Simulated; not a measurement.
# NH4Br (P-43m): the gap up the ladder of methods, part 2 of 2

What gap does each level of theory give for NH4Br (P-43m), and in what time?

Density functionals, hybrids and G0W0, plane waves, PAW. Known limits of the many-body steps: finite bands, screening cutoff and k mesh; no spin-orbit coupling in G0W0.

So far. Step 6 (HSE06 on the 4×4×4 mesh): Over mesh and listed points the gap is 5.452 eV, from k = (0.500, 0.500, 0.000) to k = Γ. The least direct gap found is 5.545 eV, at k = Γ. HSE06 against PBE: 5.452 − 4.223 = +1.229 eV. The runs also differ in mesh (6×6×6 and 4×4×4), so how much of this comes from the functional alone is not known. The program's warnings for this run: stress exchange threshold loose; stress scf threshold loose.

In doubt: masses and optical values from hybrid runs of this build are listed as unsure (step 10), which bears on the screening that GW takes from such a start.

**8. DDH-PBE0 on the 4×4×4 mesh**

The input asks for a share of exact exchange of one over the crystal's ε∞, which the program works out first.

This step: DFT, dielectric-dependent PBE0 (fraction 1/eps_inf of PBE), plane waves, PAW.

File input.yaml:

```yaml
crystal:
  lattice:
    - [4.0, 0.0, 0.0]
    - [0.0, 4.0, 0.0]
    - [0.0, 0.0, 4.0]
  atoms:
    - { symbol: H, position: [0.148, 0.148, 0.148] }
    - { symbol: H, position: [0.148, 0.852, 0.852] }
    - { symbol: H, position: [0.852, 0.852, 0.148] }
    - { symbol: H, position: [0.852, 0.148, 0.852] }
    - { symbol: Br, position: [0.5, 0.5, 0.5] }
    - { symbol: "N", position: [0.0, 0.0, 0.0] }
  host: atoms
kpoints:
  mp_grid: { grid: [4, 4, 4] }
  band_path:
    path: [[0.0, 0.0, 0.0], [0.0, 0.5, 0.0], [0.5, 0.5, 0.0], [0.5, 0.5, 0.5]]
    npoints: 1
hamiltonian:
  xc:
    exchange: pbe
    correlation: pbe
    exx: { coeff: inverse_dielectric }
scf:
  occupations: { method: fixed }
  n_extra_bands: 6
output:
  forces: true
  stress: true
  eigenvalues: true
```

Launch:

```
> dft run input.yaml --threads 3 --pin off --max-ram 64512MiB --backend cuda --events-out ev --progress --plain --runs-dir out --devices 1 --max-vram 24GiB  # rebuilt from the run's record
```

Numbers of over 12 decimals in the logs are rounded to 6 here.

Output:

```text
[...]
the fraction of exact exchange is that of a crystal of H4Br1N1
GPUs: using 1 of 1 available (devices: 1).
[...]
a weight of exact exchange comes from the crystal, and the text's number only plans the run
Solving k-mesh 4×4×4 for the fraction of exact exchange
[...]
--- Band table (eV; the first three rows and the last of 10) ---
  k-point 0: bands = [... 4 lower, -8.9639, -0.4870, -0.4870, -0.4870, 6.3513, 8.9856, 8.9856, 12.4599, ... 2 higher]
  k-point 1: bands = [... 4 lower, -8.9210, -1.5918, -0.5494, -0.5494, 7.6682, 9.5835, 10.3205, 12.2208, ... 2 higher]
  k-point 2: bands = [... 4 lower, -8.8763, -2.4519, -0.6148, -0.6148, 9.3178, 10.6174, 11.1193, 11.6810, ... 2 higher]
  k-point 9: bands = [... 4 lower, -9.1869, -1.9935, -1.9935, -1.9935, 10.1377, 10.1377, 10.1377, 12.7654, ... 2 higher]
[key lines of the parts left out:]
Free energy (F): -3236.466924 eV
Fermi energy:    -0.389426 eV
P = ⅓ Tr σ = 1.0665 GPa (10.665 kbar)
```

It took 12 s on 1 × NVIDIA H100 80GB HBM3 (shared by 3 runs) with 3 threads of AMD EPYC 7R13 (Zen 3), shared host; peak memory 1.6 GiB; 16 s of CPU time.

Numbers from this step:

| Item | Value |
| --- | --- |
| gap | 6.741 eV |
| valence top at | M |
| conduction bottom at | Γ |
| least direct gap | 6.838 eV |
| exact-exchange fraction | 0.3229 |

Over mesh and listed points the gap is 6.741 eV, from k = (0.500, 0.500, 0.000) to k = Γ. The least direct gap found is 6.838 eV, at k = Γ. DDH-PBE0 against PBE0: 6.741 − 6.161 = +0.580 eV, with the same mesh, files and cutoff, and both edges at the same k points. The program's warnings for this run: stress exchange threshold loose; stress scf threshold loose.

**9. G0W0@PBE, 4×4×4 mesh, 411 empty bands, screening to 200 eV**

G0W0 replaces the xc potential by a self-energy built once from the orbitals of the start. Levels are corrected in the window of bands that the input names, at points of the mesh.

This step: G0W0 on PBE, plane waves, PAW.

File input.yaml:

```yaml
crystal:
  lattice:
    - [4.0, 0.0, 0.0]
    - [0.0, 4.0, 0.0]
    - [0.0, 0.0, 4.0]
  atoms:
    - { symbol: H, position: [0.148, 0.148, 0.148] }
    - { symbol: H, position: [0.148, 0.852, 0.852] }
    - { symbol: H, position: [0.852, 0.852, 0.148] }
    - { symbol: H, position: [0.852, 0.148, 0.852] }
    - { symbol: Br, position: [0.5, 0.5, 0.5] }
    - { symbol: "N", position: [0.0, 0.0, 0.0] }
kpoints:
  mp_grid: { grid: [4, 4, 4] }
hamiltonian:
  xc: pbe
scf:
  occupations: { method: fixed }
gw:
  n_empty_bands: 411
  ecut_chi: 200.0
  qp_bands: [v2, c2]
  qp_kpoints: band_edges
  screening: { model: contour_deformation }
```

Output:

```text
GPUs: using 1 of 1 available (devices: 1).
[...]
GPU FFT provider: cuFFT
GPU libraries: cuBLAS 13.8.2, cuFFT 12.4.0, cuSOLVER 12.3.4
Crystal: 6 atoms, lattice volume = 64.000 Å³
Basis set: ecut = 420 eV, 1237 PW (Γ)
Bands: 14, of which v1, the nominal top of the filled ones, is band 8 counted from 1 (7 counted from 0)
Symmetry: 24 space group operations
[...]
k-points: 10 of 64 (time reversal used)
[...]
1    10      8.7089    -3.1825    -3.5713    -7.2370  0.8460     9.1941     9.1920  root
[...]
9     7     -0.2638   -18.0944     2.3277   -13.8984  0.7892    -2.1862    -2.1321  root
     9     8     -0.2638   -18.0944     2.3277   -13.8984  0.7892    -2.1862    -2.1321  root
     9     9      9.0492    -5.5747    -3.9508   -10.4173  0.8275     9.9492     9.9410  root
     9    10      9.0492    -5.5747    -3.9508   -10.4173  0.8275     9.9492     9.9410  root
[key lines of the parts left out:]
SCF converged after 6 iterations
Free energy (F): -3233.829217 eV
Fermi energy:    1.175574 eV
```

It took 16 s on 1 × NVIDIA H100 80GB HBM3 (shared by 3 runs) with 3 threads; peak memory 1.4 GiB; 16 s of CPU time.

This step gave:

| Property | Result |
| --- | --- |
| bands summed | 419 |
| RPA ε∞ on this mesh (eigenvalues) | 2.906, 2.906, 2.906 |
| plane waves in the screening matrix | 437 |
| G0W0 gap over the corrected points | 6.667 eV |
| k of the valence top | 0, -0.5, -0.5 |
| k of the conduction bottom | 0, 0, 0 |
| starting gap on the mesh | 4.221 eV |
| Z at the valence top | 0.7985 |
| Z at the conduction bottom | 0.8416 |
| least direct G0W0 gap over the corrected points | 6.747 eV |

Over 7 of 10 irreducible mesh points the G0W0 gap is 6.667 eV, from k = (0.000, -0.500, -0.500) to k = Γ. The PBE gap of this run on the mesh is 4.221 eV. The two states that bound the G0W0 gap lie that far apart at the start, so the correction of the gap is 6.667 − 4.221 = +2.446 eV.

**10. G0W0@HSE06, 4×4×4 mesh, 411 empty bands, screening to 200 eV**

This step: G0W0 on HSE06, plane waves, PAW.

Changes to input.yaml since step 9:

```diff
@@ -15,3 +15,3 @@
 hamiltonian:
-  xc: pbe
+  xc: hse06
 scf:
```

Output:

```text
GPUs: using 1 of 1 available (devices: 1).
[...]
GPU FFT provider: cuFFT
GPU libraries: cuBLAS 13.8.2, cuFFT 12.4.0, cuSOLVER 12.3.4
Crystal: 6 atoms, lattice volume = 64.000 Å³
Basis set: ecut = 420 eV, 1237 PW (Γ)
Bands: 14, of which v1, the nominal top of the filled ones, is band 8 counted from 1 (7 counted from 0)
Symmetry: 24 space group operations
[...]
k-points: 10 of 64 (time reversal used)
[...]
1     9      7.0981    -6.5004    -3.4776   -10.5292  0.8575     7.6512     7.6493  root
     1    10      9.0442    -3.1056    -3.3480    -6.8322  0.8666     9.4238     9.4228  root
[...]
9     7     -1.1845   -18.1889     1.9407   -14.9268  0.8182    -2.5236    -2.5058  root
     9     8     -1.1845   -18.1889     1.9407   -14.9268  0.8182    -2.5236    -2.5058  root
     9     9      9.5406    -5.2013    -3.6228    -9.4333  0.8525    10.1525    10.1498  root
     9    10      9.5406    -5.2013    -3.6228    -9.4333  0.8525    10.1525    10.1498  root
[key lines of the parts left out:]
Free energy (F): -3235.855646 eV
Fermi energy:    0.355104 eV
```

It took 18 s on 1 × NVIDIA H100 80GB HBM3 (shared by 3 runs) with 3 threads; peak memory 1.6 GiB.

Numbers from this step:

| Item | Value |
| --- | --- |
| bands summed | 419 |
| RPA ε∞ on this mesh (eigenvalues) | 2.567, 2.567, 2.567 |
| plane waves in the screening matrix | 437 |
| G0W0 gap over the corrected points | 7.222 eV |
| k of the valence top | 0, -0.5, -0.5 |
| k of the conduction bottom | 0, 0, 0 |
| starting gap on the mesh | 5.452 eV |
| Z at the valence top | 0.8256 |
| Z at the conduction bottom | 0.8629 |
| least direct G0W0 gap over the corrected points | 7.310 eV |

Over 7 of 10 irreducible mesh points the G0W0 gap is 7.222 eV, from k = (0.000, -0.500, -0.500) to k = Γ. The HSE06 gap of this run on the mesh is 5.452 eV. The two states that bound the G0W0 gap lie that far apart at the start, so the correction of the gap is 7.222 − 5.452 = +1.770 eV. G0W0@HSE06 against G0W0@PBE with 419 bands: 7.222 − 6.667 = +0.555 eV, with the same mesh, files and cutoffs, and both edges at the same k points.

**11. G0W0@LDA, 4×4×4 mesh, 411 empty bands, screening to 200 eV**

This step: G0W0 on LDA, plane waves, PAW.

Changes to input.yaml since step 10:

```diff
@@ -15,3 +15,3 @@
 hamiltonian:
-  xc: hse06
+  xc: lda
 scf:
```

Output:

```text
GPUs: using 1 of 1 available (devices: 1).
[...]
GPU FFT provider: cuFFT
GPU libraries: cuBLAS 13.8.2, cuFFT 12.4.0, cuSOLVER 12.3.4
Crystal: 6 atoms, lattice volume = 64.000 Å³
Basis set: ecut = 420 eV, 1237 PW (Γ)
Bands: 14, of which v1, the nominal top of the filled ones, is band 8 counted from 1 (7 counted from 0)
Symmetry: 24 space group operations
[...]
k-points: 10 of 64 (time reversal used)
[...]
1    10      8.1004    -3.1334    -3.7119    -7.7431  0.8418     9.0061     8.9981  root
[...]
9     7     -0.5937   -18.0006     2.3080   -14.1023  0.7836    -2.2248    -2.1840  root
     9     8     -0.5937   -18.0006     2.3080   -14.1023  0.7836    -2.2248    -2.1840  root
     9     9      8.5130    -5.5417    -4.0697   -10.8213  0.8233     9.7395     9.7228  root
     9    10      8.5130    -5.5417    -4.0697   -10.8213  0.8233     9.7395     9.7228  root
[key lines of the parts left out:]
SCF converged after 6 iterations
Free energy (F): -3133.574054 eV
Fermi energy:    0.901750 eV
```

Wall time 8.6 s (1 × NVIDIA H100 80GB HBM3 (shared by 3 runs) with 3 threads); peak memory 1.4 GiB.

Numbers from this step:

```
bands summed                                    : 419
RPA ε∞ on this mesh (eigenvalues)               : 3.045, 3.045, 3.045
plane waves in the screening matrix             : 437
G0W0 gap over the corrected points              : 6.492 eV
k of the valence top                            : 0, -0.5, -0.5
k of the conduction bottom                      : 0, 0, 0
starting gap on the mesh                        : 3.930 eV
Z at the valence top                            : 0.7939
Z at the conduction bottom                      : 0.8377
least direct G0W0 gap over the corrected points : 6.570 eV
```

Over 7 of 10 irreducible mesh points the G0W0 gap is 6.492 eV, from k = (0.000, -0.500, -0.500) to k = Γ. The LDA gap of this run on the mesh is 3.930 eV. The two states that bound the G0W0 gap lie that far apart at the start, so the correction of the gap is 6.492 − 3.930 = +2.562 eV. G0W0@LDA against G0W0@HSE06 with 419 bands: 6.492 − 7.222 = −0.730 eV, with the same mesh, files and cutoffs, and both edges at the same k points.

**12. All levels together**

Each gap is the least one over the points named; times are wall times on shared hosts, not benchmarks. A G0W0 time includes the run's own self-consistent start. Runs with listed points see these and the mesh alone, so an edge that moves elsewhere is missed. Rows marked * are further runs, not shown as steps, whose inputs differ from the G0W0 step on the same start in the columns given; solver thresholds can differ too. Symmetry makes (0.500, 0.500, 0.000) and (0.000, -0.500, -0.500) one point.

| level | mesh | files, cutoff | bands summed, screening | points | gap (eV) | valence top | conduction bottom | least direct gap (eV) | time |
| --- | --- | --- | --- | --- | --- | --- | --- | --- | --- |
| LDA | 6×6×6 | soft_2 PAW, 420 eV | - | mesh and listed points | 3.933 | (0.500, 0.500, 0.000) | Γ | 4.021 | 2.8 s |
| PBE | 6×6×6 | soft_2 PAW, 420 eV | - | mesh and path | 4.223 | (0.500, 0.500, 0.000) | Γ | 4.308 | 8.2 s |
| PBE+SOC | 6×6×6 | soft_2 PAW, 420 eV | - | mesh and listed points | 4.149 | Γ | Γ | 4.149 | 6.3 s |
| r2SCAN | 6×6×6 | soft_2 PAW, 500 eV | - | mesh and listed points | 4.824 | (0.500, 0.500, 0.000) | Γ | 4.907 | 7.8 s |
| HSE06 | 4×4×4 | soft_2 PAW, 420 eV | - | mesh and listed points | 5.452 | (0.500, 0.500, 0.000) | Γ | 5.545 | 21 s |
| PBE0 | 4×4×4 | soft_2 PAW, 420 eV | - | mesh and listed points | 6.161 | (0.500, 0.500, 0.000) | Γ | 6.256 | 12 s |
| DDH-PBE0 | 4×4×4 | soft_2 PAW, 420 eV | - | mesh and listed points | 6.741 | (0.500, 0.500, 0.000) | Γ | 6.838 | 12 s |
| G0W0@PBE* | 4×4×4 | soft_2 PAW, 420 eV | 153, 100 eV | 7 of 10 irreducible mesh points | 6.508 | (0.000, -0.500, -0.500) | Γ | 6.585 | 9.9 s |
| G0W0@PBE | 4×4×4 | soft_2 PAW, 420 eV | 419, 200 eV | 7 of 10 irreducible mesh points | 6.667 | (0.000, -0.500, -0.500) | Γ | 6.747 | 16 s |
| G0W0@HSE06 | 4×4×4 | soft_2 PAW, 420 eV | 419, 200 eV | 7 of 10 irreducible mesh points | 7.222 | (0.000, -0.500, -0.500) | Γ | 7.310 | 18 s |
| G0W0@LDA | 4×4×4 | soft_2 PAW, 420 eV | 419, 200 eV | 7 of 10 irreducible mesh points | 6.492 | (0.000, -0.500, -0.500) | Γ | 6.570 | 8.6 s |

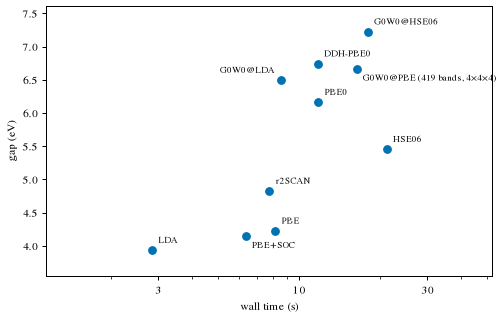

Gap against wall time for the runs shown as steps.

**13. Results**

```json
{
 "LDA, over mesh and listed points": "3.933 eV",
 "PBE, over mesh and path": "4.223 eV",
 "PBE+SOC, over mesh and listed points": "4.149 eV",
 "r2SCAN, over mesh and listed points": "4.824 eV",
 "HSE06, over mesh and listed points": "5.452 eV",
 "PBE0, over mesh and listed points": "6.161 eV",
 "DDH-PBE0, over mesh and listed points": "6.741 eV",
 "G0W0@PBE (419 bands, 4×4×4), over 7 of 10 irreducible mesh points": "6.667 eV",
 "G0W0@HSE06, over 7 of 10 irreducible mesh points": "7.222 eV",
 "G0W0@LDA, over 7 of 10 irreducible mesh points": "6.492 eV",
 "known limits": "finite bands, screening cutoff and k mesh; no spin-orbit coupling in G0W0"
}
```

In words: The rows run from 3.933 eV (LDA) to 7.222 eV (G0W0@HSE06). They differ in mesh, plane-wave cutoff, bands and screening cutoff of G0W0 and the points over which the gap was sought as well as in level, so only pairs that share these are like for like. PBE against LDA: 4.223 − 3.933 = +0.290 eV, with the same mesh, files and cutoff, and both edges at the same k points. PBE0 against HSE06: 6.161 − 5.452 = +0.709 eV, with the same mesh, files and cutoff, and both edges at the same k points. DDH-PBE0 against PBE0: 6.741 − 6.161 = +0.580 eV, with the same mesh, files and cutoff, and both edges at the same k points. G0W0@HSE06 against G0W0@PBE with 419 bands: 7.222 − 6.667 = +0.555 eV, with the same mesh, files and cutoffs, and both edges at the same k points. G0W0@LDA against G0W0@HSE06 with 419 bands: 6.492 − 7.222 = −0.730 eV, with the same mesh, files and cutoffs, and both edges at the same k points. The dielectric-dependent hybrid took 0.323 of exact exchange, against 0.25 in PBE0. G0W0@PBE (419 bands, 4×4×4) moves the gap of its own start on the mesh by 6.667 − 4.221 = +2.446 eV, between the same two levels. Both edges that PBE shows over mesh and path lie at k points where levels were corrected. Levels at other points were not corrected, so a lower G0W0 gap elsewhere in the zone is not ruled out. G0W0@HSE06 moves the gap of its own start on the mesh by 7.222 − 5.452 = +1.770 eV, between the same two levels. Both edges that HSE06 shows over mesh and listed points lie at k points where levels were corrected. Levels at other points were not corrected, so a lower G0W0 gap elsewhere in the zone is not ruled out. G0W0@LDA moves the gap of its own start on the mesh by 6.492 − 3.930 = +2.562 eV, between the same two levels. Both edges that LDA shows over mesh and listed points lie at k points where levels were corrected. Levels at other points were not corrected, so a lower G0W0 gap elsewhere in the zone is not ruled out. What spin-orbit coupling does to the G0W0 levels was not computed, so no sum with the G0W0 gap is formed. For G0W0@PBE: from 153 bands and 100 eV to 419 bands and 200 eV the gap moves by 6.667 − 6.508 = +0.159 eV; bands and screening cutoff rise together, so their parts are not told apart. Two runs can't test a law of convergence, so the limit is not known. The other G0W0 rows are shown at one basis each (419 bands), so their distance from the limit is not known here. The G0W0 runs are scalar-relativistic. No pair of G0W0 runs that differ in the mesh alone is shown (4×4×4 is a supercell whose nearest images lie 16 Å apart), so the error from the mesh is not known here. G0W0 is shown with one set of atomic data (soft_2 PAW), so the error from the files is not known here.

[Paths, hosts, dates, memory and timing lines, banners, echoed tables and standing remarks are left out of the program output.]

[Logs are printed without paths, hosts, clocks, repeated set-up lines and the standing remarks that a program may print on its own settings, such as how far it seeks lower states.]

[Runs of the session that timed out or met a known fault of the program may be left out.]

[Cells called generated may have been cut or substituted from an entry of the Crystallography Open Database or the Materials Project.]

[Hosts, paths, dates, database ids (printed as entryN), source tags and the programs' standing remarks are cut or masked in the printed files.]

[Where an RPA ε∞ is given, it is that of the G0W0 mesh and is not shown converged in it. Names of k-points follow the symmetry that the program found, which can be lower than the space group named. Band edges on a path are those of the sampled points; other points can move an edge, and change direct to indirect where valleys lie close.]

[Hybrid gaps are those of their k-mesh and are not shown converged in it.]
